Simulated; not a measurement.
# Charge state −2 of Sc_Si in SiO2 (P3_121), part 2 of 2

How does the lattice of SiO2 (P3_121) respond to Sc_Si at charge −2, and which states lie at the filling edge? The model is a cell of 72 host atoms with 1 Si taken out and 1 Sc put in.

Plane-wave PAW DFT, r2SCAN; relaxation and single points of a defect supercell at fixed charge in a uniform background.

So far: Set-up; Geometry, r2SCAN.

### Step 2. Geometry, r2SCAN (continued)

Level of this step: plane-wave PAW DFT, r2SCAN; relaxation of all atoms of a defect supercell at fixed charge in a uniform background; PAW set soft_1.

Step by step:

```tsv
step	energy less that of the first step (eV)	largest force component (eV/Å)
1	0.0000	15.8622
2	-7.5792	5.7658
3	-10.1443	1.0613
4	-10.6739	0.2745
5	-10.7138	0.2381
6	-10.7415	0.1452
7	-10.7479	0.0222
8	-10.7483	0.0242
9	-10.7485	0.0057
```

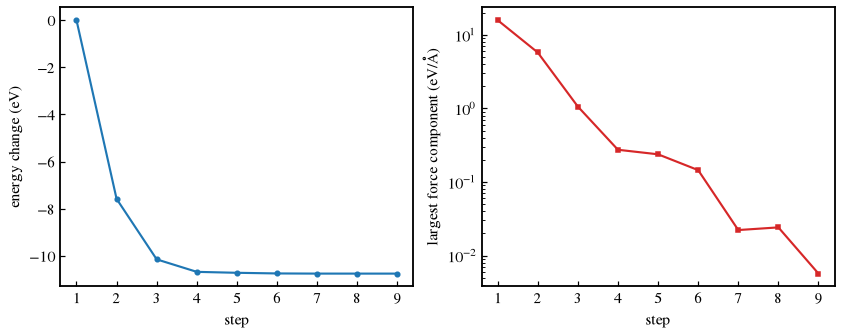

Energy and largest force along the relaxation.

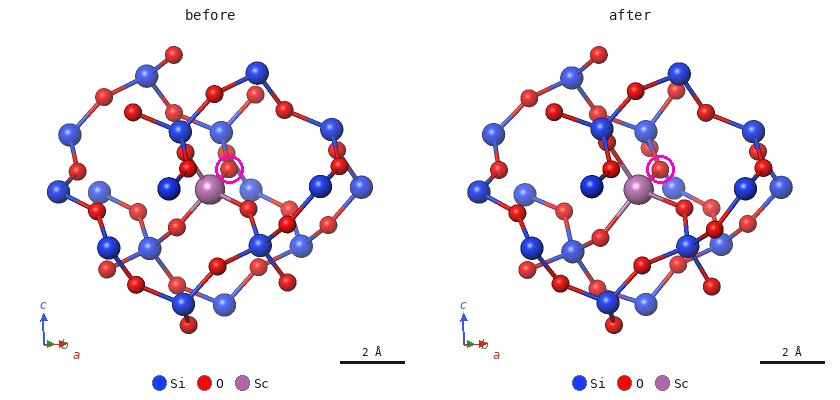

Before and after: the atoms that start within 5 Å of the centre. O14, which moves most, is ringed if it is among them.

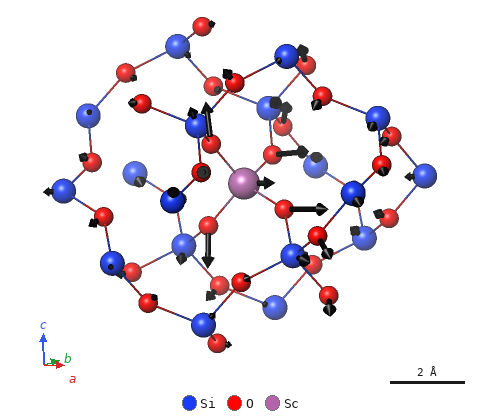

Displacements in the relaxation from the typed sites near the centre, exaggerated, the mean shift taken out; the longest in the cell stands for 0.47 Å.

The atoms that moved most (Å, from the sites as typed, ahead of the random displacement, the mean shift of all atoms taken out):

```tsv
atom	dx	dy	dz	length
O14	-0.103	0.456	-0.012	0.468
O9	0.441	0.133	0.013	0.460
O4	0.095	-0.091	-0.332	0.357
O16	-0.118	0.048	0.331	0.355
O34	-0.200	0.199	0.172	0.331
O40	0.270	-0.075	-0.167	0.326
O35	-0.183	0.085	0.142	0.246
O42	0.166	-0.116	-0.138	0.245
```

The largest force component ends at 0.0057 eV/Å, within the tolerance of 0.02 eV/Å. The energy fell by 10.75 eV, counted from the randomly displaced start.

Neighbours of Sc10 at the end:

```tsv
atom	distance (Å)
O9	1.931
O14	1.931
O4	1.945
O16	1.946
Si2	3.174
Si12	3.180
Si30	3.199
Si38	3.202
```

### Step 3. Single point

Defect states can disperse in a cell of this size, so the energy is taken again at a 2×2×2 shifted mesh, on the relaxed structure. This run also reports how far each state near the gap is spread, and the spin density at the nuclei.

The sampling is now a 2×2×2 shifted mesh.

qm2_M1.point/input.yaml reads:

```yaml
crystal:
  checkpoint: "../qm2_M1.relax.run"
  host: checkpoint
total_charge: -2
basis:
  ecutwfc: 500
  xc_grid: 2
hamiltonian:
  xc: r2scan
  pseudopotentials: { kind: paw, paw: { folder: soft_1 } }
kpoints:
  mp_grid: { grid: [2, 2, 2], shift: [0.5, 0.5, 0.5] }
magnetization:
  spin_polarized: true
  initial_magnetization: 1
  spin_locking: { lock_magnetization: hard }
scf:
  occupations: { method: fermi_dirac, width: 0.01 }
  max_iter: 80
output:
  forces: true
  eigenvalues: true
  charged_corrections:
    epsilon: [2.49, 2.49, 2.52]
    static_epsilon: [4.64, 4.64, 4.86]
    defect_position: [0.265514, 0.265514, 0.5]
  eigenstates: { localisation: true }
  populations: true
  efg: {}
  band_densities: [{ bands: [v1, v1] }, { bands: [c1, c1] }]
  write_density: true
  write_potential: true
  volumetric_format: npy
checkpoint:
  read: "../qm2_M1.relax.run"
  write: "../qm2_M1.point.run"
  compress: false
  write_wavefunctions: false
  write_every: 100000
```

The run is started by

```bash
$ dft run input.yaml --threads 4 --pin off --max-ram 7536MiB --backend cpu --events-out ev --progress --plain --runs-dir out
```

Numbers of over 12 decimals in the logs are rounded to 6 here.

Output:

```text
[...]
crystal.checkpoint: the structure is that of <dir>, a `relax` run, at its step 9: its result, under r2scan at a charge of -2 e; 72 atoms read, 1 with a starting moment; crystal.structure_sha256 for this input is
[...]
Crystal: 72 atoms, lattice volume = 908.797 Å³
Basis set: ecut = 500 eV, 23025 PW (Γ), exchange–correlation on 144×144×160 points (8 copies of the dense FFT grid, shifted against one another)
Bands: 269, of which v1, the nominal top of the filled ones, is band 197 counted from 1 (196 counted from 0)
Symmetry: 1 space group operations
[...]
k-points: 4 of 8 (time reversal used)
[...]
Stability of the state it starts from, as read at its close in the collinear treatment: not read, because the mixer in use, unlike msr1, does not test its closes by its own steps (another_mixer); its run was given moments
Starting moments: Σ|m| = 1 μB on 1 of 72 sites; this step starts from the density that it was given
[...]
SCF iter   9: F=-44209.422298 eV  HF=-44209.422298 eV  |F-HF|=1.01e-8  |Δ(HF+E_count)|=   1.66e-8  Δρ=6.28e-7 (↑6.28e-7 ↓5.20e-7)  dr2=1.04e-8  dr2_τ=1.03e-10  dr2_m=3.20e-10  M=1.000 μB ∫|m|=1.026 μB  ethr=1.01e-11  ⟨swp⟩=8.5  Hψ=12099  notcnv=0
SCF 1 converged in 9 iterations: F = -44209.422298 eV  dr2 = 1.04e-8
[...]
this state was not tested for a lower state beside it, because the mixer in use, unlike msr1, does not test its closes by its own steps (another_mixer; see scf.mixing.algorithm and scf.lower_state_search)
SCF converged after 9 iterations
Magnetization: 1.0000 μB (197.0000 up, 196.0000 down)
Absolute magnetization: 1.0262 μB (∫|ρ↑−ρ↓|, with the PAW one-centre terms)
[...]
Per-site moments (μB) at R_I (Å): [(0.00188487, 0.665943), (0.000955036, 0.650415), (0.00163636, 0.664876), [... 69 left out ...]
Free energy (F): -44209.422298 eV
[...]
Internal energy: -44209.422298 eV  (E = F + TS)
E sigma→0 (E₀):  -44209.422298 eV
Fermi energy:    9.267030 (↑ 9.691974, ↓ 5.873639) eV
[...]
--- Forces (eV/Å), atoms counted from 1 ---
  atom   1  Si     0.00037828    -0.00791787    -0.00105447
  atom   2  Si     0.00569516     0.01084425    -0.00022499
  [... 1 atom left out ...]
  atom   4  O     -0.00707878    -0.00191809     0.00186558
  [... 4 atoms left out ...]
  atom   9  O      0.00233382     0.01935531     0.00130378
  atom  10  Sc     0.02641128    -0.00701244     0.02963149
  [... 1 atom left out ...]
  atom  12  Si     0.00359307     0.00589601    -0.00041401
  [... 1 atom left out ...]
  atom  14  O     -0.00271451     0.00376527    -0.00988975
  [... 1 atom left out ...]
  atom  16  O     -0.01740523     0.00164027    -0.02177969
  [... 13 atoms left out ...]
  atom  30  Si     0.00043013    -0.00981033    -0.00477391
  [... 1 atom left out ...]
  atom  32  O      0.00584352    -0.00324782     0.00042836
  [... 5 atoms left out ...]
  atom  38  Si    -0.01961543    -0.00868904     0.00470315
  [... 34 atoms left out ...]
  max |Σ_I F_I| component: 6.09e-4 eV/Å
--- PAW observables at the nuclei: V_zz in 10²¹ V/m², potentials from the cell's mean, atoms counted from 1 ---
  [... 2 lines on atoms farther from the defect left out ...]
  atom   2  Si V_zz =    -2.927882   η = 0.0904   by run symmetry: allowed
            electrostatic potential = -1354.862743 V   contact ρ = 12846.077723 e/Å³   contact ρ_s (e/Å³): all electrons +0.170014, valence +0.169334
  [... 2 lines on atoms farther from the defect left out ...]
  atom   4  O  V_zz =    +4.358278   η = 0.1749   by run symmetry: allowed
[...]
atom   9  O  V_zz =    +4.291190   η = 0.1407   by run symmetry: allowed
[...]
atom  10  Sc V_zz =    -1.658072   η = 0.7398   by run symmetry: allowed
[...]
atom  12  Si V_zz =    -2.940733   η = 0.0857   by run symmetry: allowed
[...]
atom  14  O  V_zz =    +4.296018   η = 0.1488   by run symmetry: allowed
[...]
atom  16  O  V_zz =    +4.379164   η = 0.1700   by run symmetry: allowed
[...]
atom  30  Si V_zz =    -2.599407   η = 0.4277   by run symmetry: allowed
[...]
atom  32  O  V_zz =    +8.729753   η = 0.2019   by run symmetry: allowed
[...]
atom  38  Si V_zz =    -2.595458   η = 0.4399   by run symmetry: allowed
[...]
F Makov-Payne    = n/a  (the rows are of the electrons' constant alone; dft place-levels tells what screens the charge)
[...]
--- Band table (eV; the first three rows and the last of 8) ---
[...]
[... further k-points left out ...]
--- Löwdin populations: 72 sites ---
  site symbol       q [e]    m [muB]
     0     Si      2.2326     0.0260
     1     Si      2.2755     0.0170
  [... 1 atom left out ...]
     3      O      6.7942     0.0032
  [... 4 atoms left out ...]
     8      O      6.7922     0.0032
     9     Sc      9.7967     0.0601
  [... 1 atom left out ...]
    11     Si      2.2749     0.0168
  [... 1 atom left out ...]
    13      O      6.7927     0.0032
  [... 1 atom left out ...]
    15      O      6.7947     0.0033
  [... 13 atoms left out ...]
    29     Si      2.2736     0.0172
  [... 1 atom left out ...]
    31      O      6.8026     0.0043
  [... 5 atoms left out ...]
    37     Si      2.2733     0.0172
  [... 34 atoms left out ...]
  spilling = 0.013542 (of n_electrons = 393.000000)
--- Band densities, each state counted as filled ---
  window                                       electrons  max residual (eV)  cut levels
  bands: [v1, v1]                    1.000000 + 1.000000             4.3e-4           0
  bands: [c1, c1]                    1.000000 + 1.000000             1.3e-4           0
```

Elapsed: 7.1 min, on 4 threads of Arm Neoverse V1, shared host; peak memory 6.2 GiB.

Under r2SCAN at a 2×2×2 shifted mesh the largest force component on this structure is 0.03 eV/Å.

States next to the filling edge at the first k-point, on the run's own zero (eigenstates.tsv). The participation number counts the atoms that a state is spread over, of 72; bands count from 0.

```tsv
spin	band	energy (eV)	occupation	participation	largest share on	share
down	190	2.200	1.00	11.4	O16	0.18
down	191	2.288	1.00	10.4	O4	0.17
down	192	2.305	1.00	10.8	O14	0.16
down	193	2.465	1.00	7.9	O14	0.25
down	194	2.486	1.00	7.0	O9	0.28
down	195	2.657	1.00	6.3	O16	0.26
down	196	9.516	0.00	65.7	O61	0.02
down	197	9.955	0.00	1.9	Sc10	0.72
down	198	10.040	0.00	1.8	Sc10	0.74
down	199	10.226	0.00	48.9	Sc10	0.07
down	200	10.266	0.00	47.3	Sc10	0.06
up	191	2.279	1.00	10.4	O4	0.17
up	192	2.296	1.00	10.8	O14	0.16
up	193	2.457	1.00	7.9	O14	0.25
up	194	2.477	1.00	7.0	O9	0.28
up	195	2.649	1.00	6.3	O16	0.26
up	196	9.453	1.00	65.3	O61	0.02
up	197	9.933	0.00	2.0	Sc10	0.70
up	198	10.026	0.00	1.8	Sc10	0.73
up	199	10.171	0.00	51.2	Sc10	0.06
up	200	10.210	0.00	43.2	Sc10	0.08
up	201	10.360	0.00	52.8	Sc10	0.07
```

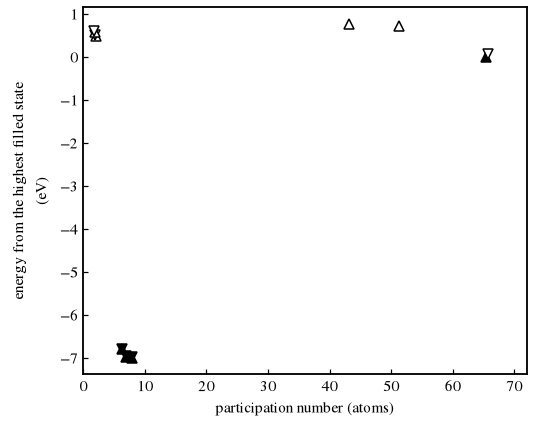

States next to the filling edge at the first k-point: energy against spread. Filled marks are occupied, open marks empty; triangles up and down are the spins.

Löwdin populations of the atoms near the centre, and their excess over far atoms of the same element, which can also hold differences between inequivalent host sites (the log counts sites from 0):

```tsv
atom	distance from the centre (Å)	electrons	excess
Sc10	0.18	9.797	-
O16	1.85	6.795	-0.003
O4	1.85	6.794	-0.004
O9	2.03	6.792	-0.006
O14	2.05	6.793	-0.005
Si12	3.09	2.275	0.039
Si2	3.09	2.276	0.040
Si38	3.25	2.273	0.038
```

The atoms' spheres hold 0.26 of the 1 μB, none over 0.01 μB.

Contact couplings A = (2/3) μ0 ge μB gN μN ρs / (2S h), for each element's most abundant magnetic isotope:

```tsv
atom	isotope	distance from the centre (Å)	contact spin density (e/Å³)	A (MHz)
O59	17O	6.37	0.653	-58.7
O72	17O	6.38	0.650	-58.4
O61	17O	5.82	0.637	-57.2
O67	17O	5.83	0.634	-56.9
O60	17O	5.87	0.588	-52.8
O71	17O	5.87	0.578	-51.9
Si56	29Si	4.36	0.384	-50.5
Si66	29Si	4.36	0.377	-49.7
O69	17O	5.74	0.548	-49.2
Si55	29Si	7.27	0.371	-48.9
```

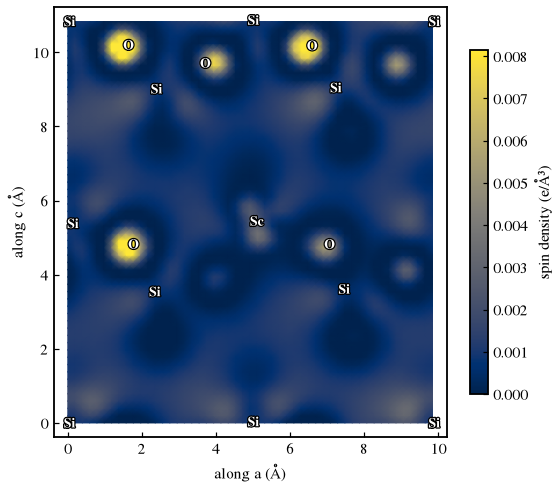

Spin density in the ac plane at fractional y = 0.266, through the centre, with atoms of Si and O and Sc within 0.45 Å of it.

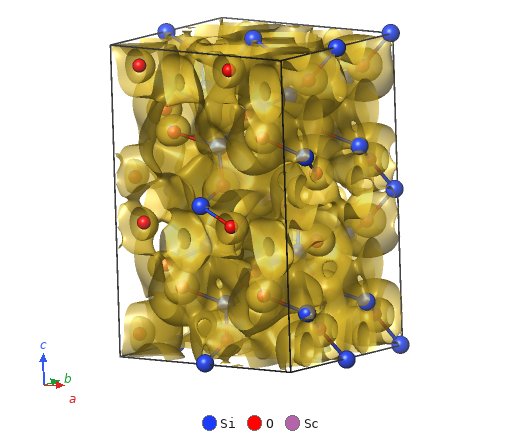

Surface of spin density = 0.0011 e/Å³, which holds about 70 % of the integral of its size. Bonds to atoms that aren't drawn are left out.

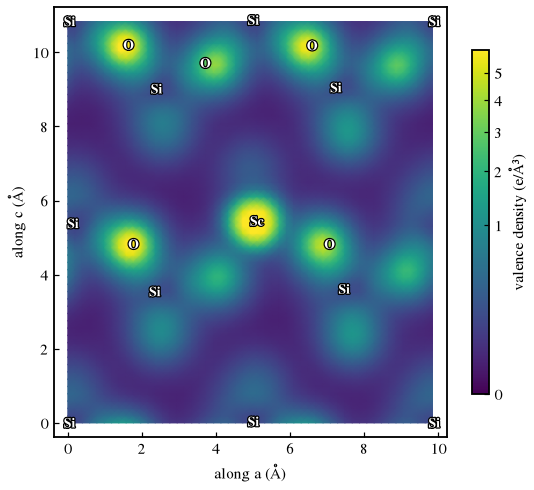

Valence density in the ac plane at fractional y = 0.266, through the centre, with atoms of Si and O and Sc within 0.45 Å of it. It is the smooth field of the valence electrons, not physical close to the nuclei. The colour scale is stretched toward low values.

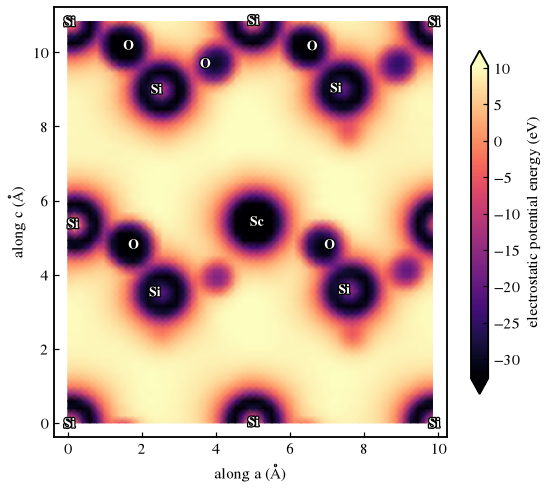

Electrostatic potential energy in the ac plane at fractional y = 0.266, through the centre, with atoms of Si and O and Sc within 0.45 Å of it. With pseudopotentials it is smooth inside the atoms' cores, unlike the true potential.

From the caveats of place-levels on the r2SCAN run of this state at a 2×2×2 shifted mesh, each cut to its opening words:

- charge −2 (1 μB): it parts from the run at its places by a charge that spreads by about 3.2 Å along one vector (1.9 Å or more is wide), by its potential at epsilon [2.49, 2.49, [...]
- charge −2 (1 μB): a band-filling correction moves a carrier to the host's band edge, which changes its energy by -1.434 eV
- charge −2 (1 μB): its alignment with the host at atomic sites is doubtful: the mean over the far sites moves by -0.1327 eV from their farther parts to their nearer, more than [...]
- charge −2 (1 μB): its displacements don't fall off away from the defect: farther atoms stand 0.081 Å off the host's places
- charge −2 (1 μB): its moments are held at its close (magnetization.spin_locking), by a field of 0.188 eV a Bohr magneton, and its energy and levels are of the state that this [...]
- charge −2 (1 μB): flagged: stability check not made

### Step 4. Summary of results

```yaml
charge: −2
total_moment: 1.00 μB, locked in the input
energy_gained_in_the_first_finished_relaxation_of_this_state_as_set_up: 10.75 eV, from the randomly displaced start
largest_displacement_from_the_ideal_sites: 0.47 Å
neighbours_of_sc10: O 1.93, O 1.93, O 1.94, O 1.95, Si 3.17, Si 3.18, Si 3.20, Si 3.20 Å
move_of_sc10_off_its_site: 0.18 Å
states_at_the_filling_edge: highest filled above lowest empty
```

**Reading.** At charge −2 the cell relaxes by 10.75 eV from its start (a figure that depends in part on that start) in its first finished relaxation; after the last one (r2SCAN) atoms stand up to 0.47 Å from the ideal sites. place-levels (r2SCAN) holds charge −2 at 1 μB, and puts (−1/−2) at 6.65 eV (with band filling) above the valence top, with a gap of 6.60 eV. The energy fell by 10.748 eV from the randomly displaced start; against the sites as typed, O14 ends farthest off, by 0.47 Å, once the mean shift is taken out. Against a neutral run at the same places, place-levels reads the difference in charge as wide (3.23 Å where it is widest against the cell, wide from 1.88 Å); the carrier so read can be that of either run. Under r2SCAN at a 2×2×2 shifted mesh, the highest filled level lies above the lowest empty one, over k-points or spin channels, under a smearing of 0.01 eV. Under r2SCAN at a 2×2×2 shifted mesh, the place-levels run that reads this state adds a band-filling term of -1.43 eV, which it does where it finds carriers beyond a band edge of the host. Under r2SCAN the spin or a carrier reads as spread out; as far as it is, those hyperfine couplings shrink as the cell grows and aren't those of a centre alone. What this leaves open: r2SCAN makes the gap too small and tends to spread out bound carriers.

[Logs are printed without paths, hosts, clocks, repeated set-up lines and the standing remarks that a program may print on its own settings, such as how far it seeks lower states.]

[Hosts, paths, dates, database ids (printed as entryN), source tags and the programs' standing remarks are cut or masked in the printed files.]

[A defect's name tells the site on which it was built; relaxed atoms can leave that site.]

[For some hosts the program warned that the k-mesh of the response run may be too coarse for force constants and the static dielectric constant; such warnings are not shown here.]
